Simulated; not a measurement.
# Magnetic order in a calculation of LiTiFeO₄

LiTiFeO₄ in the triclinic space group P1. Collinear spins, LDA. Arrows show the moments; their direction in space is only a way to draw them. Other atoms are drawn small. Thin lines mark a cell that repeats in the calculation.

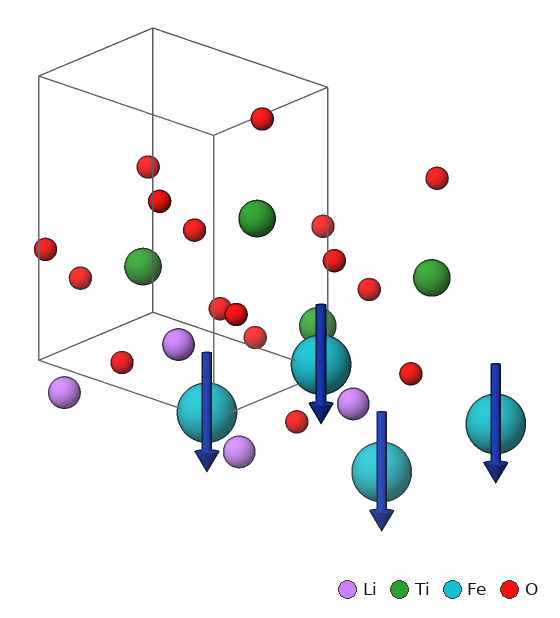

The Fe atoms carry 3.40 μB each, as the program attributes them to the atoms. Weaker moments, up to 0.16 μB on O, have no arrow. The cell that ran holds one such atom, so the moments of all Fe atoms are parallel by construction. Without a Hubbard U, LDA tends to make the moments of such a compound too small and may leave it a metal where the real one insulates. Whether this order is the lowest in energy takes runs of other orders to tell.

Run time: 62 s on 4 threads of Arm Neoverse V1, shared host (SCF, LDA, spin-polarised, LiTiFeO4, 7 atoms, k-mesh 8×8×8, cutoff 420 eV).
